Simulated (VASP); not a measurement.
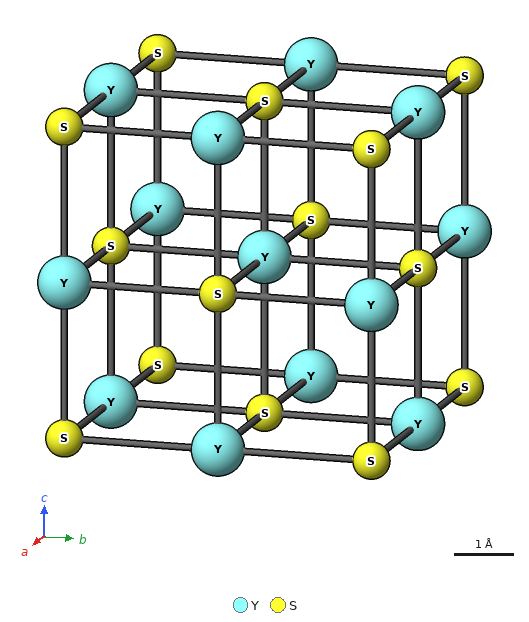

Fig. 1: The input geometry (ball-and-stick view of the cell 4 times as large as that of the calculation, set on its symmetry axes, seen slightly off an axis). An atom can appear more than once, as a periodic image. Near neighbours in the periodic cell (some may lie outside the picture): Y has 6 S at 2.72 Å; S has 6 Y at 2.72 Å.

# Geometry relaxation, with input and output: YS (part 1 of 2)

The run: geometry relaxation of YS (Fm-3m, 2 atoms in the cell). Method and program: Kohn-Sham DFT of a periodic cell, PBEsol, VASP PAW PBE potentials, recommended, no spin polarisation (VASP 6.6.1).

The structure derives from an entry of the Crystallography Open Database.

INCAR:
```
SYSTEM = YS
PREC = Accurate
ENCUT = 250
EDIFF = 1E-7
ISMEAR = 0
SIGMA = 0.02
LREAL = .FALSE.
LASPH = .TRUE.
NELM = 80
ALGO = Normal
ISIF = 3
LWAVE = .FALSE.
LCHARG = .FALSE.
GGA = PS
IBRION = 2
NSW = 80
EDIFFG = -0.002
```

KPOINTS:
```
regular mesh
0
G
  10 10 10
  0 0 0
```

POSCAR:
```
YS                                      
1.0
    0.0000000000      2.7209131731      2.7209131731
    2.7209131731     -0.0000000000      2.7209131731
    2.7209131731      2.7209131731     -0.0000000000
  Y               S             
     1     1
Direct
     0.5000000000000000    0.5000000000000000    0.5000000000000000
     0.0000000000000000    0.0000000000000000    0.0000000000000000
```

Hardware: 1 thread of AMD EPYC (Zen 3), 1656 GiB of memory available, shared host.

Launch command:
```bash
cat potpaw_PBE.64/Y_sv/POTCAR potpaw_PBE.64/S/POTCAR > POTCAR
mpirun -np 1 vasp_std > vasp.out
```

OSZICAR:
```
N       E                     dE             d eps       ncg     rms          rms(c)
DAV:   1     0.376771412903E+02    0.37677E+02   -0.55354E+03  1136   0.758E+02
DAV:   2    -0.130749653688E+02   -0.50752E+02   -0.48728E+02  1484   0.180E+02
DAV:   3    -0.160793008131E+02   -0.30043E+01   -0.29534E+01  1780   0.364E+01
DAV:   4    -0.161854583467E+02   -0.10616E+00   -0.10610E+00  1512   0.536E+00
DAV:   5    -0.161873381453E+02   -0.18798E-02   -0.18795E-02  1536   0.636E-01    0.286E+01
DAV:   6    -0.155087372417E+02    0.67860E+00   -0.15979E+00  1280   0.813E+00    0.205E+01
DAV:   7    -0.154638792669E+02    0.44858E-01   -0.73621E-01  1712   0.567E+00    0.591E+00
DAV:   8    -0.154477721105E+02    0.16107E-01   -0.14770E-01  1304   0.259E+00    0.589E-01
DAV:   9    -0.154469734769E+02    0.79863E-03   -0.10691E-02  1428   0.698E-01    0.218E-01
DAV:  10    -0.154469304088E+02    0.43068E-04   -0.36184E-04  1584   0.161E-01    0.130E-01
DAV:  11    -0.154469232305E+02    0.71783E-05   -0.19093E-04  1476   0.101E-01    0.811E-02
DAV:  12    -0.154469202000E+02    0.30305E-05   -0.18374E-05  1372   0.355E-02    0.235E-02
DAV:  13    -0.154469204798E+02   -0.27987E-06   -0.66833E-07  1572   0.681E-03    0.237E-02
DAV:  14    -0.154469202274E+02    0.25239E-06   -0.39659E-07  1364   0.459E-03    0.314E-03
DAV:  15    -0.154469202084E+02    0.19061E-07   -0.16090E-08   856   0.107E-03
   1 F= -.15446920E+02 E0= -.15446753E+02  d E =-.154469E+02
       N       E                     dE             d eps       ncg     rms          rms(c)
DAV:   1    -0.154473834522E+02   -0.46322E-03   -0.10092E-02  1388   0.803E-01    0.213E-01
DAV:   2    -0.154469958266E+02    0.38763E-03   -0.78117E-04  1432   0.239E-01    0.100E-01
DAV:   3    -0.154468956135E+02    0.10021E-03   -0.61680E-04  1660   0.156E-01    0.764E-02
DAV:   4    -0.154469089875E+02   -0.13374E-04   -0.17007E-05  1424   0.326E-02    0.402E-02
DAV:   5    -0.154469194735E+02   -0.10486E-04   -0.17905E-05  1848   0.146E-02    0.579E-03
DAV:   6    -0.154469204587E+02   -0.98512E-06   -0.52156E-07  1324   0.571E-03    0.436E-03
DAV:   7    -0.154469206986E+02   -0.23991E-06   -0.24723E-07  1636   0.228E-03    0.690E-04
DAV:   8    -0.154469207435E+02   -0.44939E-07   -0.69551E-09   780   0.692E-04
   2 F= -.15446921E+02 E0= -.15446753E+02  d E =-.535138E-06
       N       E                     dE             d eps       ncg     rms          rms(c)
DAV:   1    -0.154470512041E+02   -0.13051E-03   -0.24415E-03  1364   0.395E-01    0.105E-01
DAV:   2    -0.154469600683E+02    0.91136E-04   -0.19003E-04  1412   0.118E-01    0.492E-02
DAV:   3    -0.154469358123E+02    0.24256E-04   -0.15096E-04  1652   0.773E-02    0.377E-02
DAV:   4    -0.154469375605E+02   -0.17481E-05   -0.41034E-06  1404   0.162E-02    0.199E-02
DAV:   5    -0.154469383865E+02   -0.82602E-06   -0.42980E-06  1868   0.721E-03    0.283E-03
DAV:   6    -0.154469382744E+02    0.11207E-06   -0.12298E-07  1052   0.285E-03    0.212E-03
DAV:   7    -0.154469381825E+02    0.91954E-07   -0.49655E-08   808   0.124E-03
   3 F= -.15446938E+02 E0= -.15446771E+02  d E =-.179741E-04
```

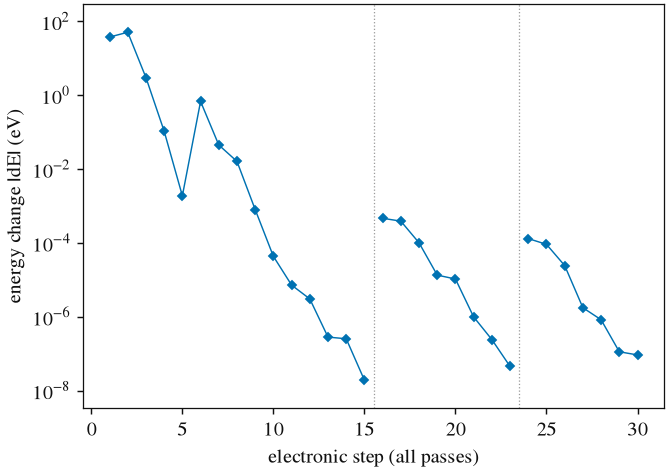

Fig. 2: Convergence of the self-consistent field: energy change |dE| against the electronic step. Each stretch between dotted lines is the SCF of one geometry step of a relaxation. The 3 ionic steps take 7 to 15 electronic steps each. The density is held fixed in the first few steps, and dE rises again when its update begins.

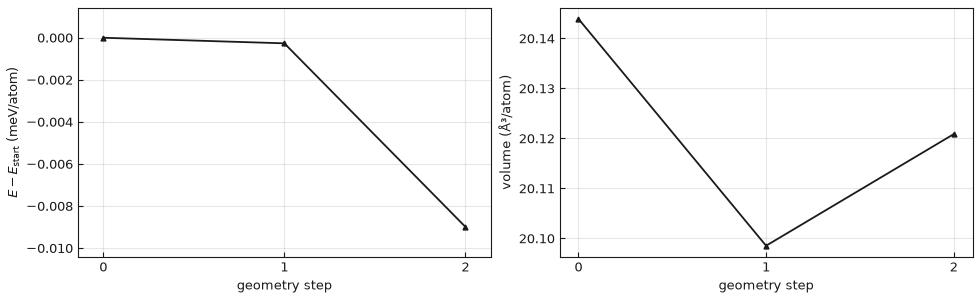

Fig. 3: Progress of the relaxation, step by step (steps are counted from 0). No atom moves by more than 0.005 Å relative to the cell. After 2 geometry steps the energy has fallen by next to nothing (0.0 meV per atom). All forces vanish by symmetry, so only the cell relaxes.

Parts of OUTCAR:
```
SYSTEM = YS
   PREC = Accurate
   ENCUT = 250
   EDIFF = 1E-7
   ISMEAR = 0
   LREAL = .FALSE.
   LASPH = .TRUE.
   NELM = 80
   ISIF = 3
   GGA = PS
   IBRION = 2
   NSW = 80
   EDIFFG = -0.002

 ion  position               nearest neighbor table
   1  0.500  0.500  0.500-   2 2.72   2 2.72   2 2.72   2 2.72   2 2.72   2 2.72
   2  0.000  0.000  0.000-   1 2.72   1 2.72   1 2.72   1 2.72   1 2.72   1 2.72

  LATTYP: Found a face centered cubic cell.
 ALAT       =     5.4418263462

  Lattice vectors:

 A1 = (   0.0000000000,   2.7209131731,   2.7209131731)
 A2 = (   2.7209131731,   0.0000000000,   2.7209131731)
 A3 = (   2.7209131731,   2.7209131731,   0.0000000000)

Analysis of symmetry for initial positions (statically):
=====================================================================
 Subroutine PRICEL returns:
 Original cell was already a primitive cell.

 Routine SETGRP: Setting up the symmetry group for a
 face centered cubic supercell.

 Subroutine GETGRP returns: Found 48 space group operations
 (whereof 48 operations were pure point group operations)
 out of a pool of 48 trial point group operations.

The static configuration has the point symmetry O_h .

Analysis of symmetry for dynamics (positions and initial velocities):
=====================================================================
 Subroutine PRICEL returns:
 Original cell was already a primitive cell.

 Routine SETGRP: Setting up the symmetry group for a
 face centered cubic supercell.

 Subroutine GETGRP returns: Found 48 space group operations
 (whereof 48 operations were pure point group operations)
 out of a pool of 48 trial point group operations.

The dynamic configuration has the point symmetry O_h .

 Subroutine INISYM returns: Found 48 space group operations
 (whereof 48 operations are pure point group operations),
 and found     1 'primitive' translations

----------------------------------------------------------------------------------------

                                     Primitive cell

  volume of cell :      40.2878

  direct lattice vectors                    reciprocal lattice vectors
     0.000000000  2.720913173  2.720913173    -0.183761836  0.183761836  0.183761836
     2.720913173  0.000000000  2.720913173     0.183761836 -0.183761836  0.183761836
     2.720913173  2.720913173  0.000000000     0.183761836  0.183761836 -0.183761836

  length of vectors
     3.847952311  3.847952311  3.847952311     0.318284836  0.318284836  0.318284836

  position of ions in fractional coordinates (direct lattice)
     0.500000000  0.500000000  0.500000000
     0.000000000  0.000000000  0.000000000

  ion indices of the primitive-cell ions
   primitive index   ion index
                 1           1
                 2           2

----------------------------------------------------------------------------------------

 KPOINTS: regular mesh

Automatic generation of k-mesh.
 Grid dimensions read from file:
 generate k-points for:   10   10   10

 Generating k-lattice:

  Cartesian coordinates                     Fractional coordinates (reciprocal lattice)
    -0.018376184  0.018376184  0.018376184     0.100000000  0.000000000  0.000000000
     0.018376184 -0.018376184  0.018376184     0.000000000  0.100000000  0.000000000
     0.018376184  0.018376184 -0.018376184     0.000000000  0.000000000  0.100000000

  Length of vectors
     0.031828484  0.031828484  0.031828484

  Shift w.r.t. Gamma in fractional coordinates (k-lattice)
     0.000000000  0.000000000  0.000000000

 Subroutine IBZKPT returns following result:
 ===========================================

 Found     47 irreducible k-points:

 Following reciprocal coordinates:
            Coordinates               Weight
  0.000000  0.000000  0.000000      1.000000
  0.100000  0.000000  0.000000      8.000000
  0.200000  0.000000  0.000000      8.000000
  0.300000  0.000000  0.000000      8.000000
  0.400000  0.000000  0.000000      8.000000
  0.500000  0.000000  0.000000      4.000000
  0.100000  0.100000  0.000000      6.000000
  0.200000  0.100000  0.000000     24.000000
  0.300000  0.100000  0.000000     24.000000
  0.400000  0.100000  0.000000     24.000000
  0.500000  0.100000  0.000000     24.000000
 -0.400000  0.100000  0.000000     24.000000
 -0.300000  0.100000  0.000000     24.000000
 -0.200000  0.100000  0.000000     24.000000
 -0.100000  0.100000  0.000000     12.000000
  0.200000  0.200000  0.000000      6.000000
  0.300000  0.200000  0.000000     24.000000
  0.400000  0.200000  0.000000     24.000000
  0.500000  0.200000  0.000000     24.000000
 -0.400000  0.200000  0.000000     24.000000
 -0.300000  0.200000  0.000000     24.000000
 -0.200000  0.200000  0.000000     12.000000
  0.300000  0.300000  0.000000      6.000000
  0.400000  0.300000  0.000000     24.000000
 [... further k-points ...]
   k-points           NKPTS =     47   k-points in BZ     NKDIM =     47   number of bands    NBANDS=     12
   number of dos      NEDOS =    301   number of ions     NIONS =      2
   total plane-waves  NPLWV =   8000
   dimension x,y,z NGX =    20 NGY =   20 NGZ =   20
   dimension x,y,z NGXF=    40 NGYF=   40 NGZF=   40
   ions per type =               1   1
   NGX,Y,Z   is equivalent  to a cutoff of   8.64,  8.64,  8.64 a.u.
   NGXF,Y,Z  is equivalent  to a cutoff of  17.28, 17.28, 17.28 a.u.
 SYSTEM =  YS
   PREC   = accura    normal or accurate (medium, high low for compatibility)
   ISTART =      0    job   : 0-new  1-cont  2-samecut
   ICHARG =      2    charge: 1-file 2-atom 10-const
   ISPIN  =      1    spin polarized calculation?
   LNONCOLLINEAR =      F non collinear calculations
   LSORBIT =      F    spin-orbit coupling
   LASPH  =      T    aspherical Exc in radial PAW
   ENCUT  =  250.0 eV  18.37 Ry    4.29 a.u.   4.96  4.96  4.96*2*pi/ulx,y,z
   NELM   =     80;   NELMIN=  2; NELMDL= -5     # of ELM steps
   EDIFF  = 0.1E-06   stopping-criterion for ELM
   LREAL  =      F    real-space projection
   EDIFFG = -.2E-02   stopping-criterion for IOM
   NSW    =     80    number of steps for IOM
   IBRION =      2    ionic relax: 0-MD 1-quasi-New 2-CG
   NFREE  =      1    steps in history (QN), initial steepest desc. (CG)
   ISIF   =      3    stress and relaxation
   ISYM   =      2    0-nonsym 1-usesym 2-fastsym
   POTIM  = 0.5000    time-step for ionic-motion
   TEBEG  =    0.0;   TEEND  =   0.0 temperature during run
   PSTRESS=    0.0 pullay stress
   NELECT =      17.0000    total number of electrons
   NUPDOWN=      -1.0000    fix difference up-down
   EMIN   =  10.00;   EMAX   =-10.00  energy-range for DOS
   EFERMI =   0.00;   METHOD = LEGACY
   ISMEAR =     0;   SIGMA  =   0.02  broadening in eV -4-tet -1-fermi 0-gaus
   EFERMI_NEDOS =   21; number of points for ismear=-14 and -15
   IALGO  =     38    algorithm
   IMIX   =      4    mixing-type and parameters
     AMIX     =   0.40;   BMIX     =  1.00
     AMIX_MAG =   1.60;   BMIX_MAG =  1.00
  volume/ion in A,a.u.               =      20.14       135.94
  Fermi-wavevector in a.u.,A,eV,Ry     =   1.227910  2.320413 20.514353  1.507762
  Thomas-Fermi vector in A             =   2.362855
   LORBIT       =      0    0 simple, 1 ext, 2 COOP (PROOUT), +10 PAW based schemes
   GGA     = PS    functional components
   LHFCALC =     F    Hartree Fock is set to
   AEXX    =    0.0000 exact exchange contribution
   IVDW    =     0    specifies the selected vdW correction
   LEPSILON=     F    determine dielectric tensor
   LRPA    =     F    only Hartree local field effects (RPA)
 conjugate gradient relaxation of ions
 non-spin polarized calculation
```

Run time: the PBEsol cell relaxation behind this (2 atoms in its input) needed 23 s on one MPI rank of AMD EPYC 7R13 (Zen 3). The machine was shared, so the time is rough.
